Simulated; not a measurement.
# Run report: Ta$_{5}$HO, single-point calculation

Ta$_{5}$HO (slab, 7 atoms in the cell), computed with DFT, PBEsol, plane waves, PAW, Ueff = 2 eV on Ta d, no spin polarisation.

The structure derives from an entry of the Crystallography Open Database. Figures and captions count atoms from 1; the log counts them from 0 in places.

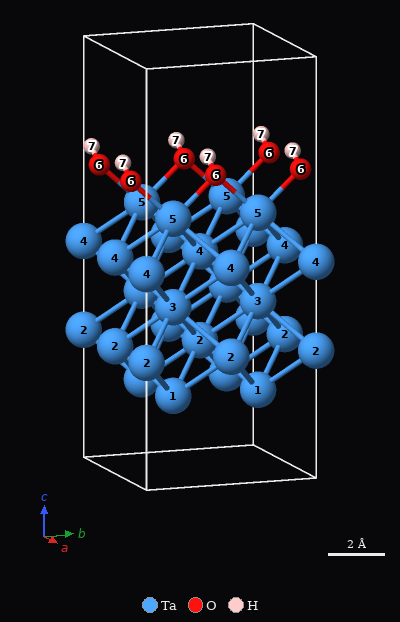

Fig. 1: The structure (ball-and-stick view of the 2 × 2 repeat of the cell, with the vacuum cut short, seen slightly off an axis; atoms are numbered from 1 in the order of the input). An atom can appear more than once, as a periodic image.

Results in brief

```json
{"quantity": "outcome", "value": "converged"}
{"quantity": "electrons treated", "value": "72"}
{"quantity": "free energy", "value": "−49594.7180 eV"}
{"quantity": "Fermi energy", "value": "3.981 eV"}
{"quantity": "gap on the k-point mesh", "value": "none (metallic)"}
{"quantity": "largest force (length of the vector)", "value": "1.385 eV/Å"}
{"quantity": "hardware", "value": "2 threads of Intel Xeon @ 2.50GHz (Skylake/Cascade Lake), 32 GiB of memory available, shared host"}
{"quantity": "wall time", "value": "52 s (CPU time 1.7 min)"}
{"quantity": "peak memory", "value": "0.98 GiB"}
```

Settings chosen away from the usual ones: hamiltonian.hubbard set to {"sites": [{"species": "Ta", "l": "d", "u_eff": 2.0}], "double_counting": "fll"}; crystal.symmetry set to {"detect": false}; scf.occupations.width removed; scf.occupations.method set to tetrahedron_uncorrected (from gaussian). Spin–orbit coupling is left out, which matters for Ta.

The input
```yaml
crystal:
  lattice:
    - [3.2805195245, 0.0, 0.0]
    - [0.0, 3.2805195245, 0.0]
    - [0.0, 0.0, 26.4410390491]
  atoms:
    - { symbol: Ta, position: [0.5, 0.5, 0.3214699689] }
    - { symbol: Ta, position: [0.0, 0.0, 0.3835045871] }
    - { symbol: Ta, position: [0.5011081536, 0.4999504196, 0.4454833214] }
    - { symbol: Ta, position: [0.0025747568, -5.98785e-05, 0.5076901391] }
    - { symbol: Ta, position: [0.5061177379, 0.4995735475, 0.569199554] }
    - { symbol: O, position: [0.5021878279, -0.0004071642, 0.6257144874] }
    - { symbol: H, position: [0.2513505442, -0.0003991599, 0.6458289011] }
  symmetry: { detect: false }
basis:
  ecutwfc: 420
kpoints:
  mp_grid: { grid: [9, 9, 1] }
hamiltonian:
  xc: pbesol
  hubbard: { sites: [{ species: Ta, l: d, u_eff: 2.0 }], double_counting: fll }
scf:
  occupations: { method: tetrahedron_uncorrected }
output:
  forces: true
  eigenvalues: true
efield:
  axis: 3
  dipole_correction: true
  ramp_width: 0.04
```

Launch command:
```bash
dft run input.yaml --threads 2 --pin off --max-ram 5120MiB --backend cpu --events-out ev --progress --plain --runs-dir out
```

What the program printed
```
Ta: projections on atomic orbitals take those of the free atom [Kr 4d10 4f14] 5s2 5p6 5d3 6s2, of charge +0.00 (hamiltonian.pseudopotentials.projection_atoms); the dataset's partial waves leave at most 6.0e-5 of an orbital's norm unspanned inside its sphere
O: projections on atomic orbitals take those of the free atom [He] 2s2 2p4, of charge +0.00 (hamiltonian.pseudopotentials.projection_atoms); the dataset's partial waves leave at most 1.9e-8 of an orbital's norm unspanned inside its sphere
H: projections on atomic orbitals take those of the free atom 1s1, of charge +0.00 (hamiltonian.pseudopotentials.projection_atoms); the dataset's partial waves leave at most 1.2e-11 of an orbital's norm unspanned inside its sphere
band count auto-derived: 45 (N_el = 72.0; filled up to band 36; 44 by the electrons, moments and atoms)
Engine: dft, x86_64-unknown-linux-gnu
Pseudopotentials: kind: paw
Pseudopotential: Ta, paw, valence charge 13, recommended cutoff 420 eV (normal), Ta.paw
Pseudopotential: O, paw, valence charge 6, recommended cutoff 420 eV (normal), O.paw
Pseudopotential: H, paw, valence charge 1, recommended cutoff 420 eV (normal), H.paw
Functional definition: PBEsol
  exchange = pbesol_x
  correlation = pbesol_c
Crystal: 7 atoms, lattice volume = 284.553 Å³
Basis set: ecut = 420 eV, 5657 PW (Γ), exchange–correlation on 48×48×360 points (8 copies of the dense FFT grid, shifted against one another)
Bands: 45, of which v1, the nominal top of the filled ones, is band 36 counted from 1 (35 counted from 0)
Symmetry: 1 space group operations
k-points: 41 of 81 (time reversal used)
Non-local potential: Ta, projectors of the file, l = 0: 3, l = 1: 2, l = 2: 2, l = 3: 1
Non-local potential: O, projectors of the file, l = 0: 2, l = 1: 2, l = 2: 1
Non-local potential: H, projectors of the file, l = 0: 2, l = 1: 1
PAW form: soft (Blöchl's): semilocal exchange-correlation on the pseudo side does not see the compensation charge
PAW frozen core: Ta, regenerated for the run's functional, and the local potential with it (the file was generated under x = pbe(κ = 0.804, μ = 0.2195149727645171), c = pbe(β = 0.06672455060314922))
PAW frozen core: O, regenerated for the run's functional, and the local potential with it (the file was generated under x = pbe(κ = 0.804, μ = 0.2195149727645171), c = pbe(β = 0.06672455060314922))
PAW one-centre angular grid: Ta, 590 points (default); XC on 64 Gauss nodes
PAW one-centre angular grid: O, 110 points (default); XC on 64 Gauss nodes
PAW one-centre angular grid: H, 110 points (default); XC on 64 Gauss nodes
Initial density: superposition of atomic densities (neutral atoms: chi_scale 0, normalization atom)
Initial wavefunctions: pseudopotential atomic-orbital guess
Functional: x = pbesol(κ = 0.804, μ = 0.12345679012345678), c = pbesol(β = 0.046)
SCF iter   1: F=—  HF=-49600.224205 eV  |F-HF|=—  |Δ(HF+E_count)|=         —  Δρ=5.84e-2  dr2=6.20e1  ethr=3.10e-3  p=0.000 e·Å  D=1.36e-7 V/Å  ΔV_dip=-0.00 eV  dr2_dipole=3.41e0  V_vac-E_F(+/−)=7.35/7.35 eV  ⟨swp⟩=9.3  Hψ=9244  notcnv=0  defer=2
efield: sawtooth ramp at fractional position 0.9636 (placed from the atoms, in the widest stretch of the axis that holds none; the zero of the levels goes with the place), width 0.0400; the density the first Hamiltonian is built on has a dipole p = 0.000 e·Å; the dipole correction subtracts the counter field D = 1.36e-7 V/Å, which shifts the + side's vacuum level by -0.00 eV against the − side's; the planar-averaged density in the ramp window peaks in size at 3.1e-6 e/Å³
preconditioner: auto → none  [metal: no gap  n_scr=54 (ndim 8)  ℏωp=12.1 eV  f_vac=0.560  sad-step TF]
SCF iter   2: F=—  HF=-49596.335941 eV  |F-HF|=—  |Δ(HF+E_count)|=    3.89e0  Δρ=2.64e-2  dr2=1.48e1  ethr=3.10e-3  p=-0.000 e·Å  D=-8.74e-7 V/Å  ΔV_dip=0.00 eV  dr2_dipole=4.65e-1  V_vac-E_F(+/−)=7.44/7.44 eV  ⟨swp⟩=4.0  Hψ=4681  notcnv=0  defer=116  κ⁻¹=1.0e0(r=1)
SCF iter   3: F=—  HF=-49610.516001 eV  |F-HF|=—  |Δ(HF+E_count)|=    1.42e1  Δρ=9.61e-2  dr2=6.86e2  ethr=3.10e-3  p=-0.107 e·Å  D=-6.82e-2 V/Å  ΔV_dip=1.80 eV  dr2_dipole=1.39e2  V_vac-E_F(+/−)=0.84/-0.96 eV  ⟨swp⟩=11.2  Hψ=9243  notcnv=0  defer=112  κ⁻¹=1.1e-2(r=2)
SCF iter   4: F=—  HF=-49621.277851 eV  |F-HF|=—  |Δ(HF+E_count)|=    1.08e1  Δρ=1.11e-1  dr2=1.60e3  ethr=3.10e-3  p=0.567 e·Å  D=3.60e-1 V/Å  ΔV_dip=-9.53 eV  dr2_dipole=8.14e2  V_vac-E_F(+/−)=-0.99/8.54 eV  ⟨swp⟩=15.1  Hψ=11080  notcnv=0  defer=146  κ⁻¹=2.2e-3(r=3)
SCF iter   5: F=—  HF=-49595.424119 eV  |F-HF|=—  |Δ(HF+E_count)|=    2.59e1  Δρ=2.04e-2  dr2=1.43e1  ethr=3.10e-3  p=0.006 e·Å  D=3.91e-3 V/Å  ΔV_dip=-0.10 eV  dr2_dipole=1.27e-1  V_vac-E_F(+/−)=6.74/6.84 eV  ⟨swp⟩=8.4  Hψ=7232  notcnv=0  defer=126  κ⁻¹=1.8e-4(r=4)
SCF iter   6: F=—  HF=-49594.996869 eV  |F-HF|=—  |Δ(HF+E_count)|=   4.27e-1  Δρ=1.07e-2  dr2=2.20e0  ethr=3.10e-3  p=0.041 e·Å  D=2.63e-2 V/Å  ΔV_dip=-0.69 eV  dr2_dipole=4.93e-2  V_vac-E_F(+/−)=6.43/7.13 eV  ⟨swp⟩=4.9  Hψ=3367  notcnv=0  defer=113  κ⁻¹=4.9e-5(r=5)
SCF iter   7: F=—  HF=-49594.804275 eV  |F-HF|=—  |Δ(HF+E_count)|=   1.93e-1  Δρ=5.45e-3  dr2=6.66e-1  ethr=3.06e-3  p=0.020 e·Å  D=1.27e-2 V/Å  ΔV_dip=-0.34 eV  dr2_dipole=2.63e-2  V_vac-E_F(+/−)=5.83/6.16 eV  ⟨swp⟩=3.2  Hψ=2558  notcnv=0  defer=118  κ⁻¹=3.1e-5(r=6)
SCF iter   8: F=—  HF=-49594.763635 eV  |F-HF|=—  |Δ(HF+E_count)|=   4.06e-2  Δρ=3.91e-3  dr2=6.20e-1  ethr=9.25e-4  p=0.035 e·Å  D=2.20e-2 V/Å  ΔV_dip=-0.58 eV  dr2_dipole=7.24e-2  V_vac-E_F(+/−)=5.36/5.94 eV  ⟨swp⟩=2.7  Hψ=2265  notcnv=0  defer=124  κ⁻¹=3.4e-6(r=7)
SCF iter   9: F=—  HF=-49594.736497 eV  |F-HF|=—  |Δ(HF+E_count)|=   2.71e-2  Δρ=2.89e-3  dr2=1.91e-1  ethr=8.61e-4  p=0.015 e·Å  D=9.68e-3 V/Å  ΔV_dip=-0.26 eV  dr2_dipole=2.28e-2  V_vac-E_F(+/−)=4.81/5.07 eV  ⟨swp⟩=2.3  Hψ=2226  notcnv=0  defer=124  κ⁻¹=2.4e-6(r=8)
SCF iter  10: F=—  HF=-49594.722604 eV  |F-HF|=—  |Δ(HF+E_count)|=   1.39e-2  Δρ=1.20e-3  dr2=5.42e-2  ethr=2.65e-4  p=0.030 e·Å  D=1.88e-2 V/Å  ΔV_dip=-0.50 eV  dr2_dipole=3.47e-3  V_vac-E_F(+/−)=4.13/4.63 eV  ⟨swp⟩=3.4  Hψ=2643  notcnv=0  defer=126  κ⁻¹=1.6e-6(r=8)
SCF iter  11: F=—  HF=-49594.718482 eV  |F-HF|=—  |Δ(HF+E_count)|=   4.12e-3  Δρ=6.43e-4  dr2=8.14e-3  ethr=7.53e-5  p=0.036 e·Å  D=2.30e-2 V/Å  ΔV_dip=-0.61 eV  dr2_dipole=9.40e-4  V_vac-E_F(+/−)=3.67/4.28 eV  ⟨swp⟩=3.6  Hψ=2941  notcnv=0  defer=125  κ⁻¹=2.3e-7(r=8)
SCF iter  12: F=—  HF=-49594.717972 eV  |F-HF|=—  |Δ(HF+E_count)|=   5.10e-4  Δρ=3.86e-4  dr2=3.84e-3  ethr=1.13e-5  p=0.047 e·Å  D=3.00e-2 V/Å  ΔV_dip=-0.79 eV  dr2_dipole=3.25e-4  V_vac-E_F(+/−)=3.39/4.18 eV  ⟨swp⟩=3.4  Hψ=2760  notcnv=0  defer=122  κ⁻¹=3.7e-7(r=8)
SCF iter  13: F=—  HF=-49594.717901 eV  |F-HF|=—  |Δ(HF+E_count)|=   7.05e-5  Δρ=1.15e-4  dr2=9.54e-5  ethr=5.34e-6  p=0.052 e·Å  D=3.28e-2 V/Å  ΔV_dip=-0.87 eV  dr2_dipole=6.59e-7  V_vac-E_F(+/−)=3.26/4.13 eV  ⟨swp⟩=3.5  Hψ=2553  notcnv=0  defer=124  κ⁻¹=1.5e-5(r=8)
SCF iter  14: F=—  HF=-49594.718019 eV  |F-HF|=—  |Δ(HF+E_count)|=   1.18e-4  Δρ=5.25e-5  dr2=1.02e-4  ethr=1.32e-7  p=0.055 e·Å  D=3.49e-2 V/Å  ΔV_dip=-0.92 eV  dr2_dipole=4.08e-5  V_vac-E_F(+/−)=3.20/4.12 eV  ⟨swp⟩=5.0  Hψ=3109  notcnv=0  defer=123  κ⁻¹=3.7e-5(r=8)
SCF iter  15: F=—  HF=-49594.718033 eV  |F-HF|=—  |Δ(HF+E_count)|=   1.35e-5  Δρ=8.90e-5  dr2=6.38e-4  ethr=1.32e-7  p=0.055 e·Å  D=3.52e-2 V/Å  ΔV_dip=-0.93 eV  dr2_dipole=2.10e-4  V_vac-E_F(+/−)=3.20/4.13 eV  ⟨swp⟩=3.8  Hψ=2492  notcnv=0  defer=123  κ⁻¹=3.4e-5(r=8)
SCF iter  16: F=—  HF=-49594.718024 eV  |F-HF|=—  |Δ(HF+E_count)|=   8.89e-6  Δρ=3.52e-5  dr2=3.05e-5  ethr=1.32e-7  p=0.055 e·Å  D=3.53e-2 V/Å  ΔV_dip=-0.93 eV  dr2_dipole=5.69e-6  V_vac-E_F(+/−)=3.19/4.12 eV  ⟨swp⟩=3.4  Hψ=2409  notcnv=0  defer=128  κ⁻¹=3.8e-5(r=8)
SCF iter  17: F=—  HF=-49594.718023 eV  |F-HF|=—  |Δ(HF+E_count)|=   4.87e-7  Δρ=1.76e-5  dr2=2.88e-6  ethr=4.23e-8  p=0.055 e·Å  D=3.52e-2 V/Å  ΔV_dip=-0.93 eV  dr2_dipole=6.49e-7  V_vac-E_F(+/−)=3.19/4.12 eV  ⟨swp⟩=3.1  Hψ=2436  notcnv=0  defer=128  κ⁻¹=1.2e-5(r=8)
SCF iter  18: F=—  HF=-49594.718023 eV  |F-HF|=—  |Δ(HF+E_count)|=   1.21e-8  Δρ=6.75e-6  dr2=2.84e-7  ethr=3.99e-9  p=0.055 e·Å  D=3.53e-2 V/Å  ΔV_dip=-0.93 eV  dr2_dipole=7.30e-8  V_vac-E_F(+/−)=3.19/4.13 eV  ⟨swp⟩=3.4  Hψ=2743  notcnv=0  defer=129  κ⁻¹=8.4e-6(r=8)
SCF iter  19: F=—  HF=-49594.718024 eV  |F-HF|=—  |Δ(HF+E_count)|=   2.37e-7  Δρ=5.46e-6  dr2=7.54e-7  ethr=1.39e-10  p=0.055 e·Å  D=3.53e-2 V/Å  ΔV_dip=-0.93 eV  dr2_dipole=3.09e-8  V_vac-E_F(+/−)=3.19/4.13 eV  ⟨swp⟩=17.2  Hψ=10508  notcnv=0  κ⁻¹=5.2e-5(r=8)
SCF iter  20: F=-49594.718024 eV  HF=-49594.718023 eV  |F-HF|=8.60e-8  |Δ(HF+E_count)|=   7.94e-8  Δρ=2.30e-6  dr2=3.95e-8  ethr=1.39e-10  p=0.055 e·Å  D=3.53e-2 V/Å  ΔV_dip=-0.93 eV  dr2_dipole=3.08e-10  V_vac-E_F(+/−)=3.19/4.12 eV  ⟨swp⟩=4.0  Hψ=7752  notcnv=0
SCF 1 converged in 20 iterations: F = -49594.718024 eV  dr2 = 3.95e-8
  greatest PAW one-centre occupation: 1.000 electrons in one spin orbital (limit 2), on the Ta atom at site 3 (counted from 0), in its partial waves of l = 0
```

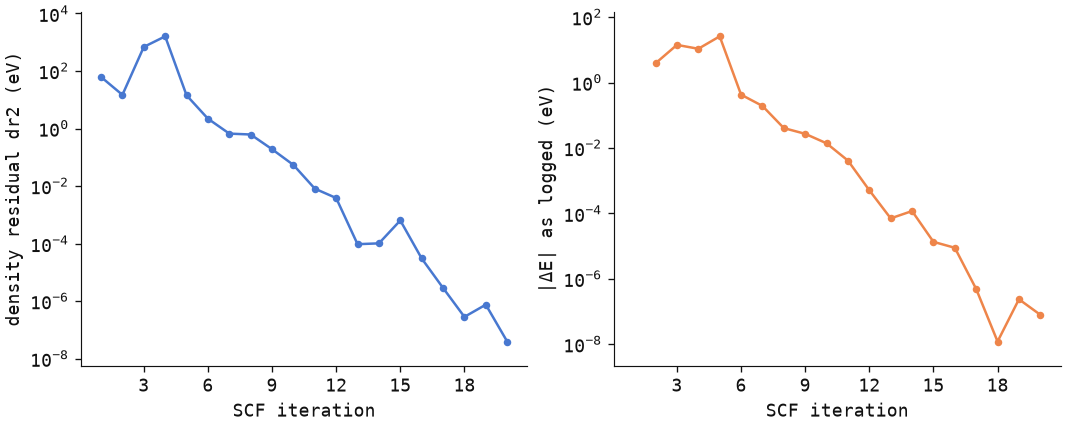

Fig. 2: Convergence of the self-consistent field: density residual dr2 and size of the energy change against the SCF iteration. The residual falls unevenly and jumps up by a factor of two or more 4 times on the way down.

```
SCF converged after 20 iterations
Stability not checked: this state was not tested for a lower state beside it, because the mixer in use, unlike msr1, does not test its closes by its own steps (another_mixer; see scf.mixing.algorithm and scf.lower_state_search)
Free energy (F): -49594.718024 eV
Harris-Foulkes:  -49594.718023 eV  (|F-HF|=8.60e-8)
Internal energy: -49594.716774 eV  (E = F + TS)
E sigma→0 (E₀):  -49594.718024 eV
Entropy (-TS):   -0.001249 eV (-0.178 meV/atom)
Fermi energy:    3.980550 eV
Dipole field:    D = 0.035270 V/Å  (p = 0.055464 e·Å, saw-weighted, corrected)
Work function:   Φ+ = 3.1929 eV   Φ− = 4.1254 eV
Levels:          The Fermi level and band energies are counted from a zero that moves with the ramp; work functions are not
--- Per-component energies (eV) ---
  E_band       = -1541.650597
  E_kinetic    = 2009.870691
  E_local      = -84912.185971  (includes V_loc(G=0)·N_el)
  E_nonlocal   = 136.353292
  E_hartree    = 41472.969516
  E_xc         = -1160.854151
  E_vxc        = -1116.421699  (∫ρ·V_xc dr)
  E_hubbard    = 11.881460  (on-site DFT+U / exact-exchange correction)
  E_vhub       = 3.784430  (the Hubbard potential's part of the band-sum identity)
  E_paw        = -41514.427106  (= ΣΔE_a)
  E_vpaw       = -610.380981  (= ΣTr[D̂ρ^β])
  E_aug_tail   = 0.001937  (compensation charges beyond the density's cutoff)
  E_efield     = 0.000978  (sawtooth field / dipole correction)
  E_vefield    = 1.370172  (∫n·V_field dr)
  E_ewald      = 34360.569060
  E_core_change = 1.103520  (= ΣΔE_core)
  E_smearing   = -0.001249  (= −TS)
  E_closure    = -0.000000  (closes the sum)
  Σ components = -49594.718024   (vs F -49594.718024, Δ=0.00e0)
--- Forces (eV/Å), atoms counted from 1 ---
  atom   1  Ta    -0.00567691     0.00112670     1.30509129
  atom   2  Ta    -0.01283789    -0.00151176    -1.38521290
  atom   3  Ta     0.01210059     0.00106592    -0.00495810
  atom   4  Ta    -0.02117241    -0.00188526    -0.04344089
  atom   5  Ta     0.05449140     0.00008338     0.11107839
  atom   6  O     -0.02694817     0.00108175     0.00478586
  atom   7  H      0.00004842     0.00003918     0.01264362
  max |Σ_I F_I| component: 1.27e-5 eV/Å
--- Band table (eV; the first three rows and the last of 41) ---
  k-point 0: bands = ["-64.3519", "-64.3233", "-63.2552", "-63.1114", "-62.9794", "-30.9146", "-30.9129", "-30.7387", "-30.7293", "-30.7256", "-30.7174", "-29.9971", "-29.8714", "-29.8650", "-29.7253", "-29.5444", "-29.5316", "-29.3330", "-29.2357", "-29.2105", "-16.8432", "-4.4806", "-3.4814", "-1.9453", "-1.0955", "-0.8153", "0.1081", "0.4848", "0.5473", "1.0126", "1.8211", "3.2175", "3.8854", "4.4952", "4.4962", "4.6318", "4.7846", "4.8309", "4.9739", "5.3637", "5.5174", "5.6527", "5.6871", "6.8488", "6.8867"]
  k-point 1: bands = ["-64.3507", "-64.3220", "-63.2516", "-63.1104", "-62.9810", "-30.9174", "-30.9143", "-30.7691", "-30.7516", "-30.7220", "-30.7191", "-29.9979", "-29.9349", "-29.8501", "-29.6831", "-29.5776", "-29.5334", "-29.3063", "-29.2540", "-29.2278", "-16.8255", "-4.3750", "-3.2672", "-1.8881", "-1.1606", "-0.7116", "0.2315", "0.6240", "0.7584", "1.0077", "1.9042", "3.1406", "3.8540", "4.1200", "4.2392", "4.3239", "4.7612", "4.8398", "4.9088", "5.3477", "5.5813", "6.0508", "6.1646", "6.2381", "7.0095"]
  k-point 2: bands = ["-64.3475", "-64.3185", "-63.2422", "-63.1076", "-62.9850", "-30.9279", "-30.9194", "-30.8430", "-30.8340", "-30.7039", "-30.7022", "-30.0316", "-30.0193", "-29.8075", "-29.6606", "-29.6075", "-29.5376", "-29.2835", "-29.2776", "-29.2701", "-16.7823", "-4.1623", "-2.6672", "-1.8438", "-1.0443", "-0.5176", "0.3670", "0.8636", "0.9223", "1.3269", "2.3533", "3.1759", "3.4955", "3.5671", "3.7571", "4.2187", "4.4744", "4.5254", "5.1321", "5.7896", "5.9058", "5.9153", "6.2819", "6.5522", "6.6393"]
  k-point 40: bands = ["-64.3393", "-64.3110", "-63.2217", "-63.1003", "-62.9919", "-30.9641", "-30.9570", "-30.9512", "-30.9252", "-30.7114", "-30.7006", "-30.1520", "-30.0818", "-29.7999", "-29.6798", "-29.5913", "-29.5072", "-29.4470", "-29.2812", "-29.2608", "-16.6507", "-4.7954", "-1.5049", "-1.1165", "-0.2735", "-0.0906", "0.3228", "0.8388", "2.0964", "2.5062", "2.5712", "2.6115", "3.0756", "3.3578", "3.6415", "4.0833", "4.3840", "4.4698", "4.8849", "5.2159", "5.8452", "6.0310", "6.1422", "7.1886", "7.3465"]
Occupation matrices written to [file]
```

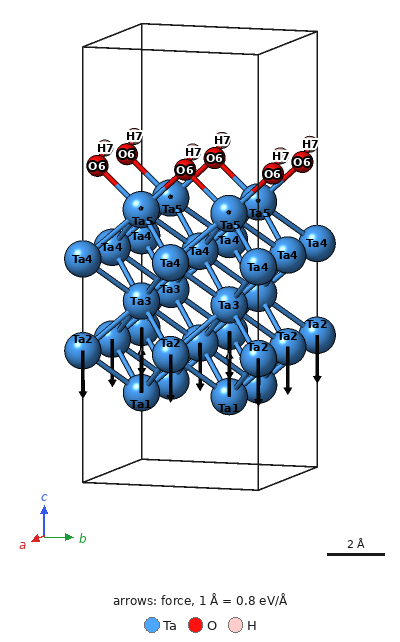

Fig. 3: Forces on the atoms as black arrows (ball-and-stick view of the 2 × 2 repeat of the cell, with the vacuum cut short, seen slightly off an axis; atoms are numbered from 1 in the order of the input); the smallest are left out. The largest act on Ta2 (1.39 eV/Å); Ta1 (1.31 eV/Å). The geometry is not a stationary point of this energy.
